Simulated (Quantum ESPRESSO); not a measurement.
**CdTe (F-43m): modes at Γ and the response to a field**

Which modes does CdTe (F-43m) have at the zone centre?

Calculated with Quantum ESPRESSO 7.5; DFT LDA, scalar-relativistic, plane waves, GBRV ultrasoft pseudopotentials.

## Step 1: Starting point

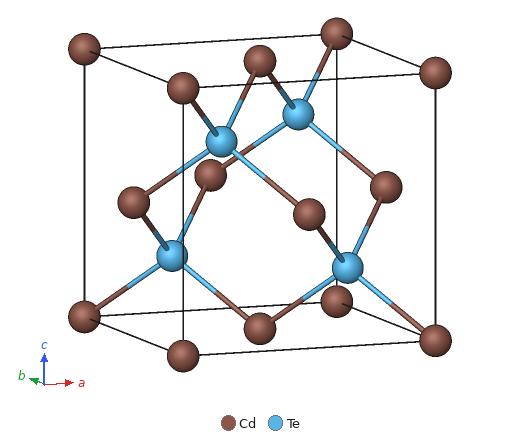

The cell as given, slightly off an axis (cadmium brown, tellurium blue). This picture shows the conventional cell, with its axes. Bonds to atoms that aren't drawn are left out. Some periodic images of atoms are drawn too.

## Step 2: A first look

A cheap run with smearing and empty bands tells whether the crystal has a gap, which decides between fixed occupations and smearing later on.

The input, probe.in:

```
&control
   calculation = 'scf'
   prefix = 'x'
   outdir = './tmp'
   pseudo_dir = './pseudo'
   tprnfor = .true.
   tstress = .true.
   verbosity = 'high'
/
&system
   ibrav = 0
   nat = 2
   ntyp = 2
   ecutwfc = 40.0
   ecutrho = 240.0
   occupations = 'smearing'
   smearing = 'gaussian'
   degauss = 0.01
/
&electrons
   conv_thr = 1.0d-07
   mixing_beta = 0.7
   electron_maxstep = 100
/
ATOMIC_SPECIES
 Cd    112.4140  Cd.upf
 Te    127.6000  Te.upf
CELL_PARAMETERS angstrom
     0.000000000    3.240000000    3.240000000
     3.240000000    0.000000000    3.240000000
     3.240000000    3.240000000    0.000000000
ATOMIC_POSITIONS crystal
 Cd     0.000000000   0.000000000   0.000000000
 Te     0.250000000   0.250000000   0.250000000
K_POINTS automatic
 6 6 6 0 0 0
```

On the command line:

```
> OMP_NUM_THREADS=1 mpirun -n 4 pw.x -nk 4 -in probe.in > probe.out
```

What it wrote:

```text
[banners, grids, parts of the stress and lines that vanish by symmetry left out]
Program PWSCF v.7.5
     Message from routine setup:
     using ibrav=0 with symmetry is DISCOURAGED, use correct ibrav instead
[...]
kinetic-energy cutoff     =      40.0000  Ry
     charge density cutoff     =     240.0000  Ry
     scf convergence threshold =      1.0E-07
[...]
Exchange-correlation= SLA  PZ   NOGX NOGC
                           (   1   1   0   0   0   0   0)
[...]
24 Sym. Ops. (no inversion) found
[...]
(     0          1          0      )
                  (     0          0          1      )
[...]
( -0.0000000  1.0000000  0.0000000 )
                  ( -0.0000000  0.0000000  1.0000000 )
[...]
(     1          0         -1      )
                  (     0          0         -1      )
[...]
(  0.0000000  1.0000000 -0.0000000 )
[...]
(     1         -1          0      )
                  (     0         -1          0      )
[...]
(  0.0000000 -0.0000000  1.0000000 )
                  (  0.0000000 -1.0000000  0.0000000 )
[...]
number of k points=    16  Gaussian smearing, width (Ry)=  0.0100
[...]
End of self-consistent calculation
[...]
the Fermi energy is     5.1171 ev
!    total energy              =    -141.11163694 Ry
[...]
convergence has been achieved in   8 iterations
[...]
atom    1 type  1   force =     0.00000000    0.00000000    0.00000000
     atom    2 type  2   force =     0.00000000    0.00000000    0.00000000
[...]
Total force =     0.000000     Total SCF correction =     0.000000
[...]
total   stress  (Ry/bohr**3)                   (kbar)     P=      -14.04
[...]
XML data file, charge density, pseudopotentials, collected wavefunctions

   JOB DONE.
```

Elapsed: 22 s, on 4 MPI ranks of Intel Xeon at 2.50GHz (Skylake/Cascade Lake), shared host; 56 s of CPU time.

Read from the output:

```
volume per atom   : 34.01 Å³
pressure          : -1.404 GPa
gap on the k-mesh : 0.5015 eV
```

A gap of 0.50 eV opens on this mesh, so the crystal is taken as an insulator; the start stands at -1.4 GPa.

## Step 3: Relaxing the cell and atoms

The relaxation runs at a cutoff a fifth above that of the response, since stress converges more slowly with the basis than frequencies do. Forces and stress are brought to rest with tight thresholds.

The input, relax.in:

```
&control
   calculation = 'vc-relax'
   prefix = 'x'
   outdir = './tmp'
   pseudo_dir = './pseudo'
   tprnfor = .true.
   tstress = .true.
   forc_conv_thr = 2.0d-05
   etot_conv_thr = 1.0d-07
   nstep = 40
/
&system
   ibrav = 0
   nat = 2
   ntyp = 2
   ecutwfc = 48
   ecutrho = 288.0
   occupations = 'fixed'
   nbnd = 11
/
&electrons
   conv_thr = 1.0d-11
   mixing_beta = 0.7
   electron_maxstep = 100
/
&ions
/
&cell
   press_conv_thr = 0.2
/
ATOMIC_SPECIES
 Cd    112.4140  Cd.upf
 Te    127.6000  Te.upf
CELL_PARAMETERS angstrom
     0.000000000    3.240000000    3.240000000
     3.240000000    0.000000000    3.240000000
     3.240000000    3.240000000    0.000000000
ATOMIC_POSITIONS crystal
 Cd     0.000000000   0.000000000   0.000000000
 Te     0.250000000   0.250000000   0.250000000
K_POINTS automatic
 8 8 8 0 0 0
```

On the command line:

```
> OMP_NUM_THREADS=1 mpirun -n 4 pw.x -nk 4 -in relax.in > relax.out
```

What it wrote:

```text
[banners, grids, parts of the stress and lines that vanish by symmetry left out]
[banner, memory and clock lines left out]
Program PWSCF v.7.5

[...]
kinetic-energy cutoff     =      48.0000  Ry
     charge density cutoff     =     288.0000  Ry
     scf convergence threshold =      1.0E-11
[...]
energy convergence thresh.=      1.0E-07
     force convergence thresh. =      2.0E-05
     press convergence thresh. =      2.0E-01
     Exchange-correlation= SLA  PZ   NOGX NOGC
                           (   1   1   0   0   0   0   0)
[...]
24 Sym. Ops. (no inversion) found
[...]
number of k points=    29
[...]
End of self-consistent calculation
[...]
highest occupied, lowest unoccupied level (ev):     4.8443    5.3485
!    total energy              =    -141.11259767 Ry
[...]
convergence has been achieved in  12 iterations
[...]
atom    1 type  1   force =     0.00000000   -0.00000000    0.00000000
     atom    2 type  2   force =     0.00000000    0.00000000   -0.00000000
     Total force =     0.000000     Total SCF correction =     0.000000
[...]
total   stress  (Ry/bohr**3)                   (kbar)     P=      -12.82
[...]
number of bfgs steps    =   0
[...]
CELL_PARAMETERS (angstrom)
[...]
ATOMIC_POSITIONS (crystal)
Cd              -0.0000000000        0.0000000000       -0.0000000000
Te               0.2500000000        0.2500000000        0.2500000000
[...]
New effective cutoffs (rho, wfc):  288.75   48.21
[...]
End of self-consistent calculation
[...]
highest occupied, lowest unoccupied level (ev):     4.9225    5.4460
!    total energy              =    -141.11282879 Ry
[...]
convergence has been achieved in   6 iterations
[...]
atom    1 type  1   force =    -0.00000000    0.00000000   -0.00000000
     atom    2 type  2   force =     0.00000000    0.00000000    0.00000000
     Total force =     0.000000     Total SCF correction =     0.000000
[...]
total   stress  (Ry/bohr**3)                   (kbar)     P=      -10.22
[...]
number of bfgs steps    =   1
[...]
CELL_PARAMETERS (angstrom)
[...]
ATOMIC_POSITIONS (crystal)
Cd               0.0000000000       -0.0000000000        0.0000000000
Te               0.2500000000        0.2500000000        0.2500000000
[...]
New effective cutoffs (rho, wfc):  290.66   48.53
[...]
End of self-consistent calculation
[...]
highest occupied, lowest unoccupied level (ev):     5.0414    5.5940
!    total energy              =    -141.11307824 Ry
[...]
convergence has been achieved in   8 iterations
[...]
atom    1 type  1   force =     0.00000000    0.00000000    0.00000000
     atom    2 type  2   force =     0.00000000    0.00000000    0.00000000
     Total force =     0.000000     Total SCF correction =     0.000000
[...]
total   stress  (Ry/bohr**3)                   (kbar)     P=       -6.17
[...]
number of bfgs steps    =   2
[...]
CELL_PARAMETERS (angstrom)
[...]
ATOMIC_POSITIONS (crystal)
[...]
New effective cutoffs (rho, wfc):  293.54   49.01
[...]
End of self-consistent calculation
[...]
highest occupied, lowest unoccupied level (ev):     5.2231    5.8198
!    total energy              =    -141.11319986 Ry
[...]
convergence has been achieved in   9 iterations
[...]
atom    1 type  1   force =    -0.00000000    0.00000000    0.00000000
     atom    2 type  2   force =    -0.00000000    0.00000000    0.00000000
     Total force =     0.000000     Total SCF correction =     0.000000
[...]
total   stress  (Ry/bohr**3)                   (kbar)     P=        0.32
[...]
number of bfgs steps    =   3
[...]
CELL_PARAMETERS (angstrom)
[...]
ATOMIC_POSITIONS (crystal)
[...]
New effective cutoffs (rho, wfc):  293.40   48.98
[...]
End of self-consistent calculation
[...]
highest occupied, lowest unoccupied level (ev):     5.2143    5.8088
!    total energy              =    -141.11320019 Ry
[...]
convergence has been achieved in   5 iterations
[...]
atom    1 type  1   force =     0.00000000   -0.00000000    0.00000000
     atom    2 type  2   force =    -0.00000000    0.00000000    0.00000000
     Total force =     0.000000     Total SCF correction =     0.000000
[...]
total   stress  (Ry/bohr**3)                   (kbar)     P=       -0.01
[...]
number of bfgs steps    =   4
[...]
small trust_radius: resetting bfgs history
[...]
CELL_PARAMETERS (angstrom)
[...]
ATOMIC_POSITIONS (crystal)
[...]
New effective cutoffs (rho, wfc):  293.40   48.98
[...]
End of self-consistent calculation
[...]
highest occupied, lowest unoccupied level (ev):     5.2143    5.8089
!    total energy              =    -141.11320019 Ry
[...]
convergence has been achieved in   3 iterations
[...]
atom    1 type  1   force =     0.00000000    0.00000000   -0.00000000
     atom    2 type  2   force =     0.00000000    0.00000000    0.00000000
     Total force =     0.000000     Total SCF correction =     0.000000
[...]
total   stress  (Ry/bohr**3)                   (kbar)     P=       -0.01
[...]
bfgs converged in   6 scf cycles and   5 bfgs steps
[...]
End of BFGS Geometry Optimization
     Final enthalpy           =    -141.1132001903 Ry
     File ./tmp/x.bfgs deleted, as requested
[...]
CELL_PARAMETERS (angstrom)
[...]
ATOMIC_POSITIONS (crystal)
Cd               0.0000000000       -0.0000000000        0.0000000000
Te               0.2500000000        0.2500000000        0.2500000000
[...]
Final scf calculation at the relaxed structure.
[...]
kinetic-energy cutoff     =      48.0000  Ry
     charge density cutoff     =     288.0000  Ry
     scf convergence threshold =      1.0E-13
[...]
press convergence thresh. =      2.0E-01
     Exchange-correlation= SLA  PZ   NOGX NOGC
                           (   1   1   0   0   0   0   0)
[...]
24 Sym. Ops. (no inversion) found
[...]
number of k points=    29
[...]
c_bands:  1 eigenvalues not converged
     c_bands:  1 eigenvalues not converged
[...]
End of self-consistent calculation
[...]
highest occupied, lowest unoccupied level (ev):     5.2144    5.8089
!    total energy              =    -141.11302523 Ry
[...]
convergence has been achieved in  15 iterations
[...]
atom    1 type  1   force =     0.00000000    0.00000000    0.00000000
     atom    2 type  2   force =     0.00000000    0.00000000    0.00000000
     Total force =     0.000000     Total SCF correction =     0.000000
[...]
total   stress  (Ry/bohr**3)                   (kbar)     P=        0.67
[...]
XML data file, charge density, pseudopotentials, collected wavefunctions
```

Elapsed: 2.9 min, on 4 MPI ranks.

The steps of the relaxation:

```csv
step,energy less that of the first step (eV),largest force (eV/Å),pressure (GPa),volume (Å³)
1,0.0000,0.0000,-1.28,68.02
2,-0.0031,0.0000,-1.02,67.58
3,-0.0065,0.0000,-0.62,66.92
4,-0.0082,0.0000,0.03,65.93
5,-0.0082,0.0000,0.00,65.98
6,-0.0082,0.0000,0.00,65.98
7,-0.0058,0.0000,0.07,65.98
```

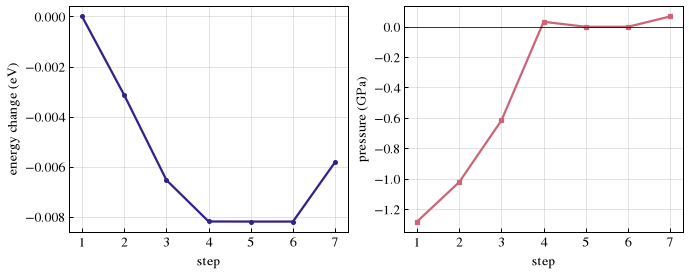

Energy and pressure along the relaxation.

```csv
"conventional cell, symmetrised",before,after,change
a (Å),6.480,6.414,-1.0 %
b (Å),6.480,6.414,-1.0 %
c (Å),6.480,6.414,-1.0 %
volume (Å³/atom),34.01,32.99,-3.0 %
```

The relaxed structure:

```
Cd Te
1.0
     0.00000    3.20724    3.20724
     3.20724    0.00000    3.20724
     3.20724    3.20724    0.00000
Cd Te
1 1
Direct
  0.00000 0.00000 0.00000
  0.25000 0.25000 0.25000
```

The last row of the table of steps is pw.x's closing run on a basis chosen anew for the final cell, so its energy can jump.

This step gave:

- volume per atom: 32.99 Å³
- pressure: 0.067 GPa
- gap on the k-mesh: 0.5945 eV

The volume changes by -3.0 % from the cell with which this run began.

## Step 4: Ground state

The response is built on this ground state, so it is converged far tighter than an energy would need. With a gap, occupations are fixed, which also allows the response to an electric field.

The input, scf.in:

```
&control
   calculation = 'scf'
   prefix = 'x'
   outdir = './tmp'
   pseudo_dir = './pseudo'
   tprnfor = .true.
   tstress = .true.
/
&system
   ibrav = 0
   nat = 2
   ntyp = 2
   ecutwfc = 40.0
   ecutrho = 240.0
   occupations = 'fixed'
   nbnd = 11
/
&electrons
   conv_thr = 1.0d-12
   mixing_beta = 0.7
   electron_maxstep = 100
/
ATOMIC_SPECIES
 Cd    112.4140  Cd.upf
 Te    127.6000  Te.upf
CELL_PARAMETERS angstrom
     0.000000000    3.207242923    3.207242923
     3.207242923    0.000000000    3.207242923
     3.207242923    3.207242923    0.000000000
ATOMIC_POSITIONS crystal
 Cd     0.000000000   0.000000000   0.000000000
 Te     0.250000000   0.250000000   0.250000000
K_POINTS automatic
 8 8 8 0 0 0
```

On the command line:

```
> OMP_NUM_THREADS=1 mpirun -n 4 pw.x -nk 4 -in scf.in > scf.out
```

What it wrote:

```text
[banners, grids, parts of the stress and lines that vanish by symmetry left out]
[banner, memory and clock lines left out]
Program PWSCF v.7.5

[...]
kinetic-energy cutoff     =      40.0000  Ry
     charge density cutoff     =     240.0000  Ry
     scf convergence threshold =      1.0E-12
[...]
Exchange-correlation= SLA  PZ   NOGX NOGC
                           (   1   1   0   0   0   0   0)
[...]
24 Sym. Ops. (no inversion) found
[...]
number of k points=    29
[...]
c_bands:  3 eigenvalues not converged
[...]
End of self-consistent calculation
[...]
highest occupied, lowest unoccupied level (ev):     5.2144    5.8088
!    total energy              =    -141.11256144 Ry
[...]
convergence has been achieved in  12 iterations
[...]
atom    1 type  1   force =     0.00000000    0.00000000   -0.00000000
     atom    2 type  2   force =     0.00000000    0.00000000    0.00000000
     Total force =     0.000000     Total SCF correction =     0.000000
[...]
total   stress  (Ry/bohr**3)                   (kbar)     P=        0.54
[...]
XML data file, charge density, pseudopotentials, collected wavefunctions
```

Wall time 28 s (4 MPI ranks); 81 s of CPU time.

Read from the output:

- pressure: 0.05400 GPa
- gap on the k-mesh: 0.5944 eV

The cell stands at 0.054 GPa, close enough for phonons.

[end of part 1 of 2]

[Host names and launcher messages were left out of these logs when they were recorded.]

[Logs are printed without paths, hosts, clocks, repeated set-up lines and the standing remarks that a program may print on its own settings, such as how far it seeks lower states.]

[Hosts, paths, dates, database ids (printed as entryN), source tags and the programs' standing remarks are cut or masked in the printed files.]
